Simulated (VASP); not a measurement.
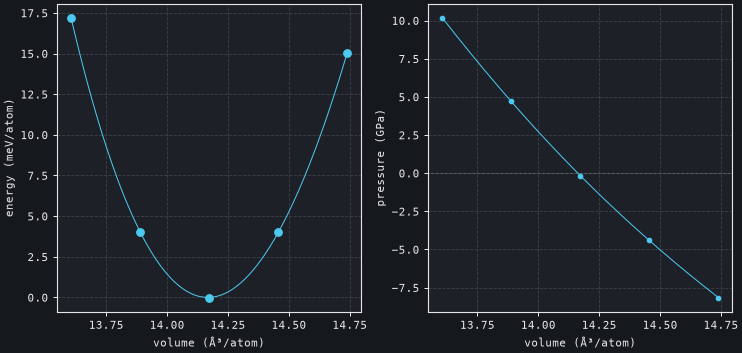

The plot gives the computed energy and pressure against volume for Pd, space group Fm-3m (No. 225).

Cell as given: a = 2.716 Å, b = 2.716 Å, c = 2.716 Å, α = 60.00°, β = 60.00°, γ = 60.00°; 1 atom.

Computed with VASP 6.6.1: plane-wave DFT, no spin polarisation; energies at scaled volumes of the given cell, shape and fractions fixed, counted from the fit's minimum, third-order Birch-Murnaghan fit. Level: LDA.

```
       setting                                 value
        k mesh                              10×10×10
   occupations                           Fermi–Dirac
smearing width                               0.05 eV
    potentials  VASP PAW LDA potentials, recommended
   wave cutoff                                520 eV
```

**Give the fitted equation-of-state parameters.**

A third-order Birch–Murnaghan fit gives V0 = 14.17 Å³/atom, B0 = 227 GPa and B′ = 5.4.

**Read off the course of the pressure.**

It falls from 10.19 GPa at volume 13.61 Å³/atom to −8.15 GPa at 14.74 Å³/atom, and changes sign near 14.16 Å³/atom.

The computed values:

```json
{"volume (Å³/atom)": "13.61", "energy (meV/atom)": "17.18", "pressure (GPa)": "10.19"}
{"volume (Å³/atom)": "13.89", "energy (meV/atom)": "4.04", "pressure (GPa)": "4.70"}
{"volume (Å³/atom)": "14.17", "energy (meV/atom)": "-0.01", "pressure (GPa)": "-0.16"}
{"volume (Å³/atom)": "14.46", "energy (meV/atom)": "4.01", "pressure (GPa)": "-4.41"}
{"volume (Å³/atom)": "14.74", "energy (meV/atom)": "15.06", "pressure (GPa)": "-8.15"}
```

Time and hardware: 6 timed runs behind this (LDA equation of state) took 5.3 to 28 s of wall time each (median 5.5 s), on one MPI rank of AMD EPYC 7R13 (Zen 3). Launch command: `mpirun -np 1 vasp_std > vasp.out`. The hosts were shared with other jobs, which can slow a run.
